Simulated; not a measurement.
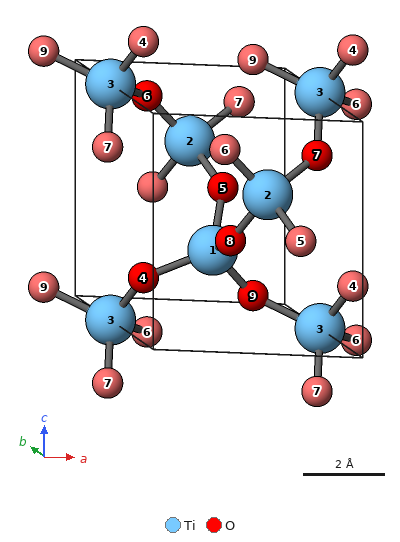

**Figure 1.** The structure (ball-and-stick view of the cell of the calculation, set on other vectors, seen slightly off an axis; neighbours outside the cell are drawn fainter; atoms are numbered from 1 in the order of the input). Near neighbours in the crystal (not all of them lie inside the picture): Ti has 4 O at 1.69 to 1.90 Å; O has 2 Ti at 1.69 to 1.90 Å.

**Single-point calculation, with input and output: TiO2**

TiO2 (P1, 9 atoms in the cell), computed with DFT PBE, scalar-relativistic, plane waves, PAW, no spin polarisation.

The structure derives from an entry of the Crystallography Open Database. Figures and captions count atoms from 1; the log counts them from 0 in places.

## Input
```yaml
crystal:
  lattice:
    - [5.291, 0.0, 0.0]
    - [-2.6455, 4.5821404114, 0.0]
    - [0.0, 0.0, 6.133]
  atoms:
    - { symbol: Ti, position: [0.453, 0.0, 0.3333333333] }
    - { symbol: Ti, position: [0.0, 0.453, 0.6748192837] }
    - { symbol: Ti, position: [0.547, 0.547, 0.0] }
    - { symbol: O, position: [0.408, 0.303, 0.215] }
    - { symbol: O, position: [0.697, 0.105, 0.5483333333] }
    - { symbol: O, position: [0.895, 0.592, 0.8816666667] }
    - { symbol: O, position: [0.303, 0.408, 0.785] }
    - { symbol: O, position: [0.105, 0.697, 0.4516666667] }
    - { symbol: O, position: [0.592, 0.895, 0.1183333333] }
basis:
  ecutwfc: 420
  fft_grid_basis: typed
kpoints:
  mp_grid: { grid: [6, 6, 4] }
hamiltonian:
  xc: pbe
scf:
  occupations: { method: gaussian, width: 0.05 }
output:
  forces: true
  stress: true
  eigenvalues: true
  bader: true
  write_density: true
  volumetric_format: npy
```

Command:
```bash
dft run input.yaml --threads 2 --pin off --max-ram 4096MiB --backend cpu --events-out ev --progress --plain --runs-dir out
```

## Log
```
Engine: dft, x86_64-unknown-linux-gnu
Pseudopotentials: kind: paw
Pseudopotential: Ti, paw, valence charge 12, recommended cutoff 420 eV (normal), Ti.paw
Pseudopotential: O, paw, valence charge 6, recommended cutoff 420 eV (normal), O.paw
Functional definition: PBE
  parameter kappa = 0.804
  parameter beta = 0.06672455060314922
  exchange = pbe_x(kappa = kappa, mu = beta*pi^2/3)
  correlation = pbe_c(beta = beta)
Crystal: 9 atoms, lattice volume = 148.689 Å³
Basis set: ecut = 420 eV, 2943 PW (Γ), exchange–correlation on 72×72×90 points (8 copies of the dense FFT grid, shifted against one another)
Bands: 45, of which v1, the nominal top of the filled ones, is band 36 counted from 1 (35 counted from 0)
Symmetry: 1 space group operations
Space group: P1 (ITA 1), of the structure as read, at distance tolerance 5.3e-5 Å
k-points: 76 of 144 (time reversal used)
Non-local potential: Ti, projectors of the file, l = 0: 3, l = 1: 2, l = 2: 3, l = 3: 1
Non-local potential: O, projectors of the file, l = 0: 2, l = 1: 2, l = 2: 1
PAW form: soft (Blöchl's): semilocal exchange-correlation on the pseudo side does not see the compensation charge
PAW one-centre angular grid: Ti, 590 points (default); XC on 64 Gauss nodes
PAW one-centre angular grid: O, 110 points (default); XC on 64 Gauss nodes
Initial density: superposition of atomic densities (neutral atoms: chi_scale 0, normalization atom), corrected by the library's trained network
Initial wavefunctions: pseudopotential atomic-orbital guess
Functional: x = pbe(κ = 0.804, μ = 0.2195149727645171), c = pbe(β = 0.06672455060314922)
SCF iter   1: F=—  HF=-10915.141652 eV  |F-HF|=—  |Δ(HF+E_count)|=         —  Δρ=3.10e-3  dr2=5.26e-3  ethr=1.77e-3  ⟨swp⟩=5.0  Hψ=13501  notcnv=0
preconditioner: auto → Resta (q_TF=auto, 2.418 Å⁻¹)  ε∞=5.3  [insulator: Δε(μ)=3.733 eV  Ē_g=10.198 eV  σ=0.050 eV  W_gap=1.00  n_scr=28 (ndim 8)  ℏωp=21.1 eV  f_vac=0.244  D(μ)=0.00/eV (n_scr^D=0)  ε∞_Penn≈5.3]
SCF iter   2: F=—  HF=-10915.142963 eV  |F-HF|=—  |Δ(HF+E_count)|=   1.31e-3  Δρ=1.53e-3  dr2=1.48e-3  ethr=7.30e-6  ⟨swp⟩=2.0  Hψ=5288  notcnv=0
SCF iter   3: F=—  HF=-10915.144113 eV  |F-HF|=—  |Δ(HF+E_count)|=   1.15e-3  Δρ=8.89e-4  dr2=9.97e-4  ethr=2.06e-6  ⟨swp⟩=2.0  Hψ=4547  notcnv=0
automatic band count: iteration 3 solves 44 bands in place of 45: the levels show a gap, and the empty bands left out lie too high to hold charge; the band table lists the bands solved (type scf.n_extra_bands for more)
SCF iter   4: F=—  HF=-10915.144143 eV  |F-HF|=—  |Δ(HF+E_count)|=   2.98e-5  Δρ=1.84e-4  dr2=6.42e-5  ethr=1.38e-6  ⟨swp⟩=2.0  Hψ=4449  notcnv=0
SCF iter   5: F=—  HF=-10915.144216 eV  |F-HF|=—  |Δ(HF+E_count)|=   7.33e-5  Δρ=1.12e-4  dr2=2.35e-5  ethr=8.92e-8  ⟨swp⟩=2.0  Hψ=4554  notcnv=0
SCF iter   6: F=—  HF=-10915.144229 eV  |F-HF|=—  |Δ(HF+E_count)|=   1.22e-5  Δρ=5.59e-5  dr2=4.64e-6  ethr=3.27e-8  ⟨swp⟩=2.0  Hψ=4630  notcnv=0
SCF iter   7: F=—  HF=-10915.144231 eV  |F-HF|=—  |Δ(HF+E_count)|=   2.17e-6  Δρ=1.96e-5  dr2=5.73e-7  ethr=6.45e-9  ⟨swp⟩=2.0  Hψ=4559  notcnv=0
SCF iter   8: F=-10915.144231 eV  HF=-10915.144231 eV  |F-HF|=8.51e-8  |Δ(HF+E_count)|=   3.93e-7  Δρ=7.58e-6  dr2=9.84e-8  ethr=1.39e-10  ⟨swp⟩=6.5  Hψ=12893  notcnv=0
SCF 1 converged in 8 iterations: F = -10915.144231 eV  dr2 = 9.84e-8
  greatest PAW one-centre occupation: 0.999 electrons in one spin orbital (limit 2), on the Ti atom at site 2 (counted from 0), in its partial waves of l = 0
```

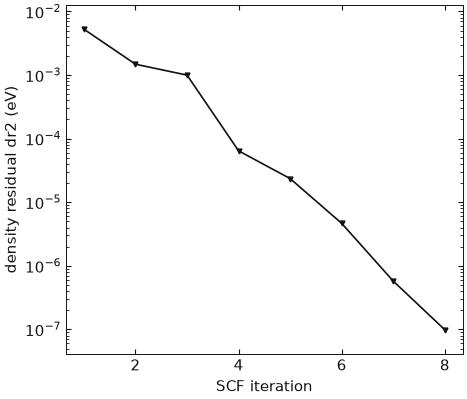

**Figure 2.** Convergence of the self-consistent field: density residual dr2 against the SCF iteration. The residual falls at every step.

```
SCF converged after 8 iterations
Free energy (F): -10915.144231 eV
Harris-Foulkes:  -10915.144231 eV  (|F-HF|=8.51e-8)
Internal energy: -10915.144231 eV  (E = F + TS)
E sigma→0 (E₀):  -10915.144231 eV
Fermi energy:    4.306182 eV
--- Per-component energies (eV) ---
  E_band       = -976.223516
  E_kinetic    = 1874.881878
  E_local      = -7233.964767  (includes V_loc(G=0)·N_el)
  E_nonlocal   = 300.069834
  E_hartree    = 2867.987049
  E_xc         = -736.658207
  E_vxc        = -932.131412  (∫ρ·V_xc dr)
  E_paw        = -4087.704500  (= ΣΔE_a)
  E_vpaw       = -721.068404  (= ΣTr[D̂ρ^β])
  E_aug_tail   = 0.015091  (compensation charges beyond the density's cutoff)
  E_ewald      = -3899.770609
  E_smearing   = -0.000000  (= −TS)
  E_closure    = 0.000000  (closes the sum)
  Σ components = -10915.144231   (vs F -10915.144231, Δ=0.00e0)
--- Forces (eV/Å), atoms counted from 1 ---
  atom   1  Ti    -2.26086537    -0.15582695     0.39687371
  atom   2  Ti     1.37421553    -1.88944031    -2.16918216
  atom   3  Ti     0.91712434     1.91224319     0.38993539
  atom   4  O      0.19154667    -1.14112414     1.27365983
  atom   5  O      1.04777762     1.01346501     1.61757274
  atom   6  O     -1.70109406     0.87942375     2.28624510
  atom   7  O     -1.06000301    -0.50281357    -1.31878404
  atom   8  O      0.35174692     0.85101489    -0.79804555
  atom   9  O      1.13960032    -0.96694127    -1.67829015
  max |Σ_I F_I| component: 4.90e-5 eV/Å
--- Stress (GPa, compression-positive) ---
        6.333000      -0.804783      -0.895824
       -0.804783       3.738952       1.418941
       -0.895825       1.418942      10.190811
  P = ⅓ Tr σ = 6.7543 GPa (67.543 kbar)
--- Band table (eV; the first three rows and the last of 76) ---
  k-point 0: bands = ["-52.7757", "-52.7051", "-52.6276", "-29.3175", "-29.3128", "-29.2179", "-29.2009", "-29.1246", "-29.0712", "-29.0351", "-28.9882", "-28.9271", "-13.7601", "-13.1735", "-13.1114", "-13.0029", "-12.9832", "-12.8513", "-0.6853", "-0.5682", "-0.3608", "-0.2623", "-0.1424", "-0.1124", "-0.0852", "0.0271", "0.0638", "0.7705", "0.8477", "0.9614", "1.5389", "1.6546", "1.6856", "1.9325", "2.0833", "2.2499", "6.1714", "6.6395", "6.7475", "7.1404", "7.1439", "7.2674", "7.8182", "7.9797"]
  k-point 1: bands = ["-52.7756", "-52.7051", "-52.6276", "-29.3253", "-29.3100", "-29.2223", "-29.1806", "-29.1241", "-29.0868", "-29.0289", "-28.9920", "-28.9254", "-13.7030", "-13.2914", "-13.1233", "-12.9982", "-12.9202", "-12.8473", "-0.6788", "-0.5741", "-0.4232", "-0.3809", "-0.2209", "-0.0561", "0.0678", "0.1279", "0.1702", "0.7095", "0.7800", "0.8456", "1.4592", "1.6366", "1.6640", "2.0441", "2.1852", "2.3078", "6.3309", "6.3738", "6.8543", "6.9653", "7.0536", "7.0828", "7.8810", "8.0872"]
  k-point 2: bands = ["-52.7756", "-52.7052", "-52.6276", "-29.3309", "-29.3089", "-29.2240", "-29.1584", "-29.1228", "-29.1066", "-29.0242", "-28.9959", "-28.9237", "-13.6043", "-13.4314", "-13.1244", "-12.9973", "-12.8876", "-12.8392", "-0.6674", "-0.5541", "-0.4997", "-0.4663", "-0.1837", "-0.1286", "0.2063", "0.2683", "0.2984", "0.6244", "0.6410", "0.7263", "1.4786", "1.5979", "1.6371", "2.1110", "2.2719", "2.3681", "6.2184", "6.6497", "6.6947", "6.8832", "6.8974", "6.9185", "8.0486", "8.0500"]
  k-point 75: bands = ["-52.7748", "-52.7057", "-52.6278", "-29.3415", "-29.3030", "-29.2281", "-29.1663", "-29.1213", "-29.0805", "-29.0359", "-28.9927", "-28.9281", "-13.4384", "-13.3967", "-13.2400", "-13.0220", "-12.9061", "-12.8560", "-0.6586", "-0.5548", "-0.3817", "-0.3560", "-0.2755", "-0.1202", "0.0402", "0.1819", "0.4421", "0.5178", "0.6466", "0.9795", "1.0464", "1.2063", "1.7844", "1.9131", "2.0799", "2.3307", "6.6226", "6.8811", "6.8959", "7.2758", "7.3778", "7.4695", "7.6027", "8.2231"]
--- Bader charges: 9 sites ---
  site symbol  charge [e]  shift [e]
     0     Ti      2.1928     0.0105
     1     Ti      2.1926     0.0104
     2     Ti      2.1932     0.0105
     3      O     -1.0929     0.0053
     4      O     -1.0993     0.0050
     5      O     -1.0868     0.0060
     6      O     -1.0939     0.0054
     7      O     -1.1051     0.0045
     8      O     -1.1006     0.0052
  estimated error of the sums over rays = 5.4e-4 e
```

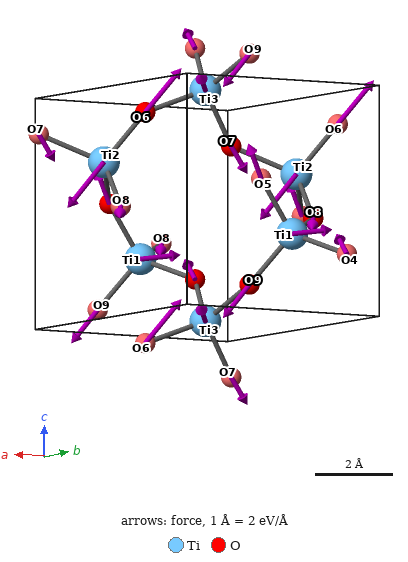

**Figure 3.** Forces on the atoms as pink arrows (ball-and-stick view of the cell of the calculation, seen at an oblique angle; neighbours outside the cell are drawn fainter; atoms are numbered from 1 in the order of the input). The largest act on Ti2 (3.19 eV/Å); O6 (2.98 eV/Å); Ti1 (2.30 eV/Å); O9 (2.25 eV/Å), among others. The geometry is not a stationary point of this energy.

## Key numbers

```tsv
quantity	value
outcome	converged
space group (tolerance 0.01 Å)	P1 (1)
electrons treated	72
free energy	−10915.1442 eV
Fermi energy	4.306 eV
gap on the k-point mesh	3.73 eV
pressure	6.75 GPa
largest force (length of the vector)	3.188 eV/Å
hardware	2 threads of Intel Xeon @ 2.50GHz (Skylake/Cascade Lake), 16 GiB of memory available, shared host
wall time	1.7 min (CPU time 3.3 min)
peak memory	0.66 GiB
```
